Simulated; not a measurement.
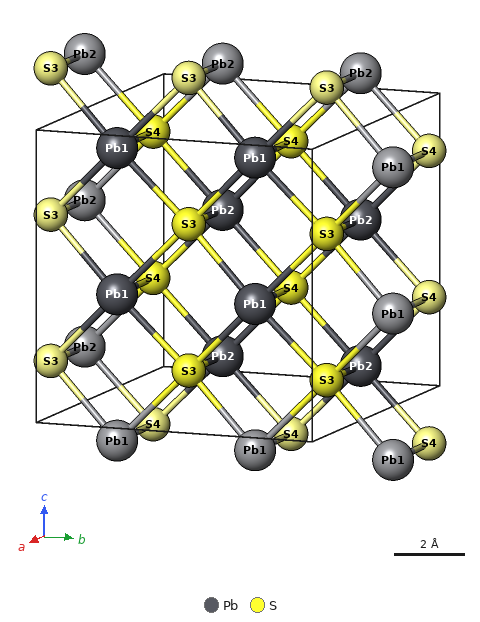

The structure (ball-and-stick view of the 2 × 2 repeat of the cell, with the vacuum cut short, seen slightly off an axis; neighbours outside the cell are drawn fainter; atoms are numbered from 1 in the order of the input). Near neighbours in the crystal (not all of them lie inside the picture): Pb has 5 S at 2.69 to 3.06 Å; S has 5 Pb at 2.69 to 3.06 Å.

**PbS: single-point calculation**

PbS (4 atoms in the cell), computed with DFT LDA, scalar-relativistic, plane waves, PAW; levels and slopes on a dense k mesh at the converged density, no spin polarisation.

The structure derives from a Materials Project entry. Figures and captions count atoms from 1; the log counts them from 0 in places.

**Input file**
```yaml
crystal:
  lattice:
    - [11.29827708, 0.0, 0.0]
    - [0.0, 3.00437503, 3.00618079]
    - [0.0, -3.00437503, 3.00618079]
  atoms:
    - { symbol: Pb, position: [0.6245814, 0.25663803, 0.75663803] }
    - { symbol: Pb, position: [0.3754186, 0.75663803, 0.25663803] }
    - { symbol: S, position: [0.61367525, 0.76436197, 0.26436197] }
    - { symbol: S, position: [0.38632475, 0.26436197, 0.76436197] }
basis:
  ecutwfc: 420
kpoints:
  mp_grid: { grid: [4, 10, 10] }
hamiltonian:
  xc: lda
  pseudopotentials: { kind: paw }
scf:
  occupations: { method: gaussian, width: 0.05 }
output:
  forces: true
  eigenvalues: true
  eigenstates:
    nscf_kmesh: { grid: [10, 26, 26] }
    top_band: c6
    de_dk: true
    localisation: true
  stress: true
checkpoint:
  write: ck
  compress: false
  write_wavefunctions: false
  write_every: 100000
```

Hardware: 1 thread of Arm Neoverse N1, 98 GiB of memory available, shared host.

Launch command:
```bash
dft run input.yaml --threads 1 --pin off --max-ram 3072MiB --backend cpu --events-out ev --progress --plain --runs-dir out
```

**Output**
```
Engine: dft, aarch64-unknown-linux-gnu
Pseudopotentials: kind: paw
Pseudopotential: Pb, paw, valence charge 14, recommended cutoff 420 eV (normal), Pb.paw
Pseudopotential: S, paw, valence charge 6, recommended cutoff 420 eV (normal), S.paw
Functional definition: SPW92
  exchange = slater_x
  correlation = pw_c
Crystal: 4 atoms, lattice volume = 204.085 Å³
Basis set: ecut = 420 eV, 3973 PW (Γ)
Bands: 24, of which v1, the nominal top of the filled ones, is band 20 counted from 1 (19 counted from 0)
Symmetry: 4 space group operations
Space group: Aem2 (ITA 39), of the structure as read, at distance tolerance 5.9e-5 Å
k-points: 93 of 400 (time reversal used)
Non-local potential: Pb, projectors of the file, l = 0: 2, l = 1: 2, l = 2: 2, l = 3: 2
Non-local potential: S, projectors of the file, l = 0: 2, l = 1: 2, l = 2: 2
PAW form: soft (Blöchl's): semilocal exchange-correlation on the pseudo side does not see the compensation charge
PAW frozen core: Pb, regenerated for the run's functional, and the local potential with it (the file was generated under x = pbe(κ = 0.804, μ = 0.2195149727645171), c = pbe(β = 0.06672455060314922))
PAW frozen core: S, regenerated for the run's functional, and the local potential with it (the file was generated under x = pbe(κ = 0.804, μ = 0.2195149727645171), c = pbe(β = 0.06672455060314922))
PAW one-centre angular grid: Pb, 590 points (default); XC on 64 Gauss nodes
PAW one-centre angular grid: S, 110 points (default); XC on 64 Gauss nodes
Initial density: superposition of atomic densities (neutral atoms: chi_scale 0, normalization atom), corrected by the library's trained network
Initial wavefunctions: pseudopotential atomic-orbital guess
Functional: x = slater, c = lda
SCF iter   1: F=—  HF=-24945.277753 eV  |F-HF|=—  |Δ(HF+E_count)|=         —  Δρ=4.08e-3  dr2=5.28e-2  ethr=1.77e-3  ⟨swp⟩=6.9  Hψ=11215  notcnv=0
preconditioner: auto → Resta (q_TF=auto, 2.079 Å⁻¹)  ε∞=2.4  [insulator: Δε(μ)=1.508 eV  Ē_g=13.665 eV  σ=0.050 eV  W_gap=1.00  n_scr=26 (ndim 8)  ℏωp=16.4 eV  f_vac=0.429  D(μ)=0.00/eV (n_scr^D=0)  ε∞_Penn≈2.4  vacuum switching on, ρ_ref=1.4e-2 e/Å³]
SCF iter   2: F=—  HF=-24945.265320 eV  |F-HF|=—  |Δ(HF+E_count)|=   1.24e-2  Δρ=1.79e-3  dr2=6.59e-3  ethr=1.32e-4  ⟨swp⟩=2.4  Hψ=3994  notcnv=0
SCF iter   3: F=—  HF=-24945.263940 eV  |F-HF|=—  |Δ(HF+E_count)|=   1.38e-3  Δρ=5.19e-4  dr2=1.00e-3  ethr=1.65e-5  ⟨swp⟩=3.0  Hψ=4280  notcnv=0
SCF iter   4: F=—  HF=-24945.263769 eV  |F-HF|=—  |Δ(HF+E_count)|=   1.71e-4  Δρ=1.32e-4  dr2=7.09e-5  ethr=2.50e-6  ⟨swp⟩=2.0  Hψ=2840  notcnv=0
SCF iter   5: F=—  HF=-24945.263767 eV  |F-HF|=—  |Δ(HF+E_count)|=   2.29e-6  Δρ=4.74e-5  dr2=7.63e-6  ethr=1.77e-7  ⟨swp⟩=2.2  Hψ=3075  notcnv=0
SCF iter   6: F=—  HF=-24945.263766 eV  |F-HF|=—  |Δ(HF+E_count)|=   3.73e-7  Δρ=1.54e-5  dr2=6.94e-7  ethr=1.91e-8  ⟨swp⟩=2.6  Hψ=4081  notcnv=0
SCF iter   7: F=—  HF=-24945.263699 eV  |F-HF|=—  |Δ(HF+E_count)|=   6.72e-5  Δρ=1.78e-6  dr2=6.89e-9  ethr=1.73e-9  ⟨swp⟩=2.0  Hψ=2819  notcnv=0
SCF iter   8: F=—  HF=-24945.263699 eV  |F-HF|=—  |Δ(HF+E_count)|=   5.39e-9  Δρ=3.15e-7  dr2=2.04e-10  ethr=1.72e-11  ⟨swp⟩=2.9  Hψ=4092  notcnv=0
SCF iter   9: F=—  HF=-24945.263699 eV  |F-HF|=—  |Δ(HF+E_count)|=  7.64e-11  Δρ=7.91e-8  dr2=1.83e-11  ethr=1.00e-12  ⟨swp⟩=2.9  Hψ=4162  notcnv=0
SCF iter  10: F=-24945.263699 eV  HF=-24945.263699 eV  |F-HF|=3.64e-12  |Δ(HF+E_count)|=  3.64e-12  Δρ=1.41e-8  dr2=4.46e-13  ethr=1.00e-12  ⟨swp⟩=6.3  Hψ=11001  notcnv=0
SCF 1 converged in 10 iterations: F = -24945.263699 eV  dr2 = 4.46e-13
  greatest PAW one-centre occupation: 0.982 electrons in one spin orbital (limit 2), on the Pb atom at site 1 (counted from 0), in its partial waves of l = 2
```

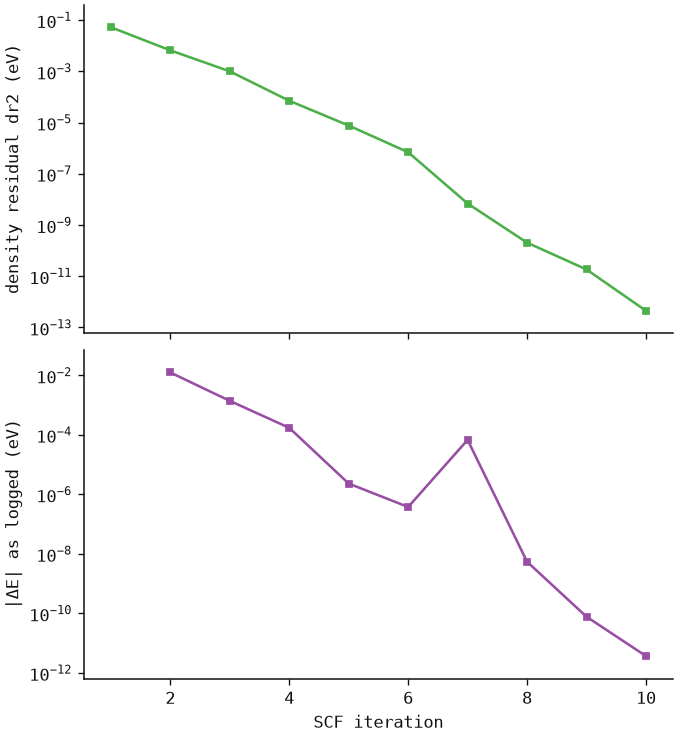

Convergence of the self-consistent field: density residual dr2 and size of the energy change against the SCF iteration. The residual falls at every step.

```
NSCF: frozen V_eff on 1098 k-points
SCF converged after 10 iterations
Free energy (F): -24945.263699 eV
Harris-Foulkes:  -24945.263699 eV  (|F-HF|=3.64e-12)
Internal energy: -24945.263699 eV  (E = F + TS)
E sigma→0 (E₀):  -24945.263699 eV
Fermi energy:    2.224020 eV
--- Per-component energies (eV) ---
  E_band       = -360.885138
  E_kinetic    = 786.814686
  E_local      = -7070.991947  (includes V_loc(G=0)·N_el)
  E_nonlocal   = 767.223810
  E_hartree    = 3137.506903
  E_xc         = -629.406224
  E_vxc        = -440.499641  (∫ρ·V_xc dr)
  E_paw        = -21339.377667  (= ΣΔE_a)
  E_vpaw       = -678.445925  (= ΣTr[D̂ρ^β])
  E_aug_tail   = 0.000094  (compensation charges beyond the density's cutoff)
  E_ewald      = -597.184323
  E_core_change = 0.150968  (= ΣΔE_core)
  E_smearing   = -0.000000  (= −TS)
  E_closure    = 0.000000  (closes the sum)
  Σ components = -24945.263699   (vs F -24945.263699, Δ=0.00e0)
--- Forces (eV/Å), atoms counted from 1 ---
  atom   1  Pb    -0.39890386     0.00000000    -0.01155270
  atom   2  Pb     0.39890386     0.00000000    -0.01155270
  atom   3  S     -0.27926024     0.00000000     0.01154891
  atom   4  S      0.27926024     0.00000000     0.01154891
  max |Σ_I F_I| component: 7.57e-6 eV/Å
--- Stress (GPa, compression-positive) ---
       -1.446310       0.000000       0.000000
        0.000000      -2.388930       0.000000
        0.000000       0.000000      -2.386230
  P = ⅓ Tr σ = -2.0738 GPa (-20.738 kbar)
--- Band table (eV; the first three rows and the last of 93) ---
  k-point 0: bands = ["-14.8142", "-14.7053", "-14.6949", "-14.6873", "-14.6733", "-14.6706", "-14.6703", "-14.6535", "-14.6290", "-14.6288", "-11.1904", "-9.7250", "-5.6966", "-4.3084", "-1.6764", "-1.0656", "-1.0632", "0.0171", "0.0183", "1.1114", "3.4642", "5.2807", "6.1782", "6.5183"]
  k-point 1: bands = ["-14.8087", "-14.7022", "-14.6954", "-14.6846", "-14.6761", "-14.6723", "-14.6703", "-14.6533", "-14.6311", "-14.6289", "-11.1353", "-9.7115", "-5.8192", "-4.4829", "-1.6150", "-0.9859", "-0.9510", "0.0777", "0.1778", "1.0791", "3.4965", "5.3129", "5.8105", "6.1408"]
  k-point 2: bands = ["-14.7936", "-14.6986", "-14.6943", "-14.6829", "-14.6781", "-14.6769", "-14.6693", "-14.6518", "-14.6368", "-14.6294", "-10.9740", "-9.6881", "-6.1086", "-4.9203", "-1.4335", "-0.7572", "-0.6547", "0.2398", "0.5809", "0.9668", "3.6129", "4.6576", "5.4178", "5.5322"]
  k-point 92: bands = ["-14.8010", "-14.8008", "-14.6901", "-14.6900", "-14.6699", "-14.6697", "-14.6327", "-14.6321", "-14.6314", "-14.6310", "-9.6588", "-9.6587", "-5.5493", "-5.5423", "-2.7162", "-2.7068", "-1.3380", "-1.3365", "-0.0124", "-0.0075", "5.3864", "5.3947", "6.4166", "6.4194"]
--- Fermi surface from the table of eigenstates not read: on its mesh, or on one of the eight of every second point, the electrons fill whole bands (an insulator's do; a metal wants a denser output.eigenstates.nscf_kmesh) ---
```

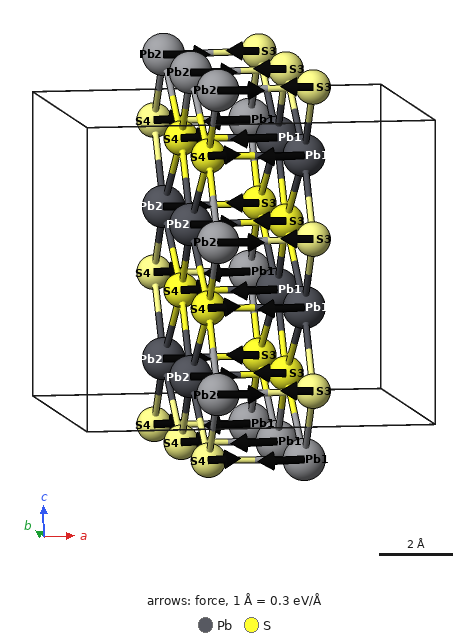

Forces on the atoms as black arrows (ball-and-stick view of the 2 × 2 repeat of the cell, with the vacuum cut short, seen slightly off an axis; neighbours outside the cell are drawn fainter; atoms are numbered from 1 in the order of the input). The largest act on Pb1, Pb2 (0.40 eV/Å); S3, S4 (0.28 eV/Å). The geometry is not a stationary point of this energy.

**Key numbers**

```json
{"quantity": "outcome", "value": "converged"}
{"quantity": "space group (tolerance 0.01 Å)", "value": "Aem2 (39)"}
{"quantity": "electrons treated", "value": "40"}
{"quantity": "free energy", "value": "−24945.2637 eV"}
{"quantity": "Fermi energy", "value": "2.224 eV"}
{"quantity": "gap on the k-point mesh", "value": "1.57 eV"}
{"quantity": "pressure", "value": "−2.07 GPa"}
{"quantity": "largest force (length of the vector)", "value": "0.399 eV/Å"}
{"quantity": "wall time", "value": "17 min"}
{"quantity": "peak memory", "value": "2.6 GiB"}
```

**Remarks**

Spin–orbit coupling is left out, which matters for Pb.
